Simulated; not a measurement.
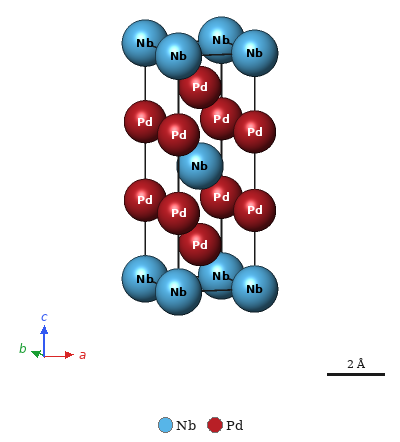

The structure as given in the input (spheres-only view of the cell 2 times as large as that of the calculation, set on its symmetry axes, seen slightly off an axis).

# NbPd2: single-point calculation

- system: NbPd2 (Immm, 3 atoms in the cell)
- method: DFT PBEsol, scalar-relativistic, plane waves, PAW, no spin polarisation

The structure derives from a Materials Project entry.

What the program printed:
```
Engine: dft, aarch64-unknown-linux-gnu
Pseudopotentials: kind: paw
Pseudopotential: Nb, paw, valence charge 13, recommended cutoff 420 eV (normal), Nb.paw
Pseudopotential: Pd, paw, valence charge 18, recommended cutoff 420 eV (normal), Pd.paw
Functional definition: PBEsol
  exchange = pbesol_x
  correlation = pbesol_c
Crystal: 3 atoms, lattice volume = 47.201 Å³
Basis set: ecut = 420 eV, 941 PW (Γ), exchange–correlation on 40×54×72 points (8 copies of the dense FFT grid, shifted against one another)
Bands: 30, of which v1, the nominal top of the filled ones, is band 25 counted from 1 (24 counted from 0)
Symmetry: 8 space group operations
Space group: Immm (ITA 71), of the structure as read, at distance tolerance 3.6e-5 Å
k-points: 280 of 1728
Non-local potential: Nb, projectors of the file, l = 0: 3, l = 1: 2, l = 2: 2, l = 3: 1
Non-local potential: Pd, projectors of the file, l = 0: 2, l = 1: 2, l = 2: 2, l = 3: 1
PAW form: soft (Blöchl's): semilocal exchange-correlation on the pseudo side does not see the compensation charge
PAW frozen core: Nb, regenerated for the run's functional, and the local potential with it (the file was generated under x = pbe(κ = 0.804, μ = 0.2195149727645171), c = pbe(β = 0.06672455060314922))
PAW frozen core: Pd, regenerated for the run's functional, and the local potential with it (the file was generated under x = pbe(κ = 0.804, μ = 0.2195149727645171), c = pbe(β = 0.06672455060314922))
PAW one-centre angular grid: Nb, 590 points (default); XC on 64 Gauss nodes
PAW one-centre angular grid: Pd, 590 points (default); XC on 64 Gauss nodes
Initial density: superposition of atomic densities (neutral atoms: chi_scale 0, normalization atom), corrected by the library's trained network
Initial wavefunctions: pseudopotential atomic-orbital guess
Functional: x = pbesol(κ = 0.804, μ = 0.12345679012345678), c = pbesol(β = 0.046)
SCF iter   1: F=—  HF=-18310.122439 eV  |F-HF|=—  |Δ(HF+E_count)|=         —  Δρ=1.20e-2  dr2=8.80e-2  ethr=1.77e-3  ⟨swp⟩=5.8  Hψ=33648  notcnv=0
preconditioner: auto → Kerker (q_TF=auto, 2.745 Å⁻¹)  [metal: Δε(μ)=0.010 eV  Ē_g=5.911 eV  σ=0.050 eV  W_gap=0.11  n_scr=18 (ndim 8)  ℏωp=27.0 eV  f_vac=0.000  D(μ)=1.93/eV (n_scr^D=10)]
SCF iter   2: F=—  HF=-18310.111667 eV  |F-HF|=—  |Δ(HF+E_count)|=   1.08e-2  Δρ=4.46e-3  dr2=1.38e-2  ethr=1.80e-4  ⟨swp⟩=2.0  Hψ=11584  notcnv=0  defer=151
SCF iter   3: F=—  HF=-18310.109715 eV  |F-HF|=—  |Δ(HF+E_count)|=   1.95e-3  Δρ=9.71e-4  dr2=7.14e-4  ethr=2.82e-5  ⟨swp⟩=1.3  Hψ=8753  notcnv=0  defer=151
SCF iter   4: F=—  HF=-18310.109599 eV  |F-HF|=—  |Δ(HF+E_count)|=   1.16e-4  Δρ=1.91e-4  dr2=2.13e-5  ethr=1.46e-6  ⟨swp⟩=1.9  Hψ=9611  notcnv=0  defer=151
SCF iter   5: F=—  HF=-18310.109591 eV  |F-HF|=—  |Δ(HF+E_count)|=   7.60e-6  Δρ=3.97e-5  dr2=8.76e-7  ethr=4.34e-8  ⟨swp⟩=2.0  Hψ=11428  notcnv=0  defer=151
SCF iter   6: F=-18310.109591 eV  HF=-18310.109591 eV  |F-HF|=2.62e-8  |Δ(HF+E_count)|=   1.69e-7  Δρ=7.63e-6  dr2=4.20e-8  ethr=2.04e-10  ⟨swp⟩=6.7  Hψ=31200  notcnv=0
SCF 1 converged in 6 iterations: F = -18310.109591 eV  dr2 = 4.20e-8
  greatest PAW one-centre occupation: 0.999 electrons in one spin orbital (limit 2), on the Pd atom at site 2 (counted from 0), in its partial waves of l = 0
SCF converged after 6 iterations
Free energy (F): -18310.109591 eV
Harris-Foulkes:  -18310.109591 eV  (|F-HF|=2.62e-8)
Internal energy: -18310.107101 eV  (E = F + TS)
E sigma→0 (E₀):  -18310.108346 eV
Entropy (-TS):   -0.002490 eV (-0.830 meV/atom)
Fermi energy:    19.580490 eV
--- Per-component energies (eV) ---
  E_band       = -357.863053
  E_kinetic    = 1420.444317
  E_local      = -4433.355788  (includes V_loc(G=0)·N_el)
  E_nonlocal   = 555.997399
  E_hartree    = 1750.755312
  E_xc         = -510.747628
  E_vxc        = -636.029136  (∫ρ·V_xc dr)
  E_paw        = -10385.940280  (= ΣΔE_a)
  E_vpaw       = -766.422456  (= ΣTr[D̂ρ^β])
  E_aug_tail   = 0.000431  (compensation charges beyond the density's cutoff)
  E_ewald      = -6708.054620
  E_core_change = 0.793757  (= ΣΔE_core)
  E_smearing   = -0.002490  (= −TS)
  E_closure    = -0.000000  (closes the sum)
  Σ components = -18310.109591   (vs F -18310.109591, Δ=0.00e0)
--- Forces (eV/Å), atoms counted from 1 ---
  atom   1  Nb     0.00000000     0.00000000     0.00000000
  atom   2  Pd     0.00000000     0.00000000    -0.06455230
  atom   3  Pd     0.00000000     0.00000000     0.06455230
  max |Σ_I F_I| component: 0.00e0 eV/Å
--- Stress (GPa, compression-positive) ---
       -6.364536       0.000000       0.000000
        0.000000      -6.148791       0.000000
        0.000000       0.000000      -6.619338
  P = ⅓ Tr σ = -6.3776 GPa (-63.776 kbar)
--- Band table (eV; the first three rows and the last of 280) ---
  k-point 0: bands = ["-65.0450", "-65.0102", "-35.5361", "-30.8836", "-30.8655", "-30.7374", "-30.7170", "-30.6505", "-30.5928", "-11.6707", "-11.5990", "-11.0465", "12.2235", "14.8190", "15.4005", "15.6386", "15.8409", "16.2028", "16.4804", "16.4933", "17.5029", "17.5861", "17.6936", "18.2912", "18.7418", "19.3742", "21.8340", "22.6771", "24.6502", "27.3603"]
  k-point 1: bands = ["-65.0446", "-65.0105", "-35.5364", "-30.8843", "-30.8629", "-30.7367", "-30.7191", "-30.6511", "-30.5922", "-11.6716", "-11.5988", "-11.0464", "12.3018", "14.7182", "15.3980", "15.4911", "16.0170", "16.0904", "16.4977", "16.5635", "17.3939", "17.6877", "17.6892", "18.2642", "18.8480", "19.3601", "21.8653", "22.6848", "24.4372", "27.4829"]
  k-point 2: bands = ["-65.0435", "-65.0116", "-35.5371", "-30.8862", "-30.8554", "-30.7348", "-30.7255", "-30.6526", "-30.5907", "-11.6740", "-11.5982", "-11.0462", "12.5310", "14.5200", "15.0548", "15.6276", "15.9112", "16.2000", "16.5477", "16.6220", "17.2657", "17.6947", "17.7924", "18.1883", "19.1660", "19.3145", "21.9582", "22.7053", "23.8947", "26.6503"]
  k-point 279: bands = ["-65.0188", "-65.0120", "-35.4206", "-30.8578", "-30.8569", "-30.8197", "-30.7325", "-30.7209", "-30.7192", "-12.0119", "-11.5600", "-11.5165", "14.5750", "14.6162", "15.0622", "15.7148", "16.1364", "16.3204", "16.4299", "16.7725", "17.1036", "18.0557", "18.4434", "19.0659", "19.4286", "21.0774", "23.1659", "23.3026", "23.7920", "26.7012"]
--- Bader charges: 3 sites ---
  site symbol  charge [e]  shift [e]
     0     Nb      1.1519     0.0002
     1     Pd     -0.5759     0.0001
     2     Pd     -0.5760     0.0001
  estimated error of the sums over rays = 5.3e-4 e
```

This output came from the following input.

The input:
```yaml
crystal:
  lattice:
    - [2.83522839, 0.0, 0.0]
    - [0.0, -3.94458031, 0.0]
    - [-1.417614195, 1.972290155, -4.22046575]
  atoms:
    - { symbol: Nb, position: [0.0, 0.0, 0.0] }
    - { symbol: Pd, position: [0.33342373, 0.33342373, 0.66684746] }
    - { symbol: Pd, position: [0.66657627, 0.66657627, 0.33315254] }
basis:
  ecutwfc: 420
  fft_grid_basis: typed
kpoints:
  mp_grid: { grid: [12, 12, 12] }
hamiltonian:
  xc: pbesol
  pseudopotentials: { kind: paw }
scf:
  occupations: { method: gaussian, width: 0.05 }
output:
  forces: true
  stress: true
  eigenvalues: true
  bader: true
  write_density: true
  volumetric_format: npy
```

Launched with:
```bash
dft run input.yaml --threads 1 --pin off --max-ram 2560MiB --backend cpu --events-out ev --progress --plain --runs-dir out
```

Key numbers:

| quantity | value |
| --- | --- |
| outcome | converged |
| space group (tolerance 0.01 Å) | Immm (71) |
| electrons treated | 49 |
| free energy | −18310.1096 eV |
| Fermi energy | 19.580 eV |
| gap on the k-point mesh | none (metallic) |
| pressure | −6.38 GPa |
| largest force (length of the vector) | 0.065 eV/Å |
| hardware | 1 thread of Arm Neoverse N1, 98 GiB of memory available, shared host |
| wall time | 50 s |
| peak memory | 0.52 GiB |

The cell is under a tension of 6.4 GPa at this level, so it is not at its equilibrium volume.
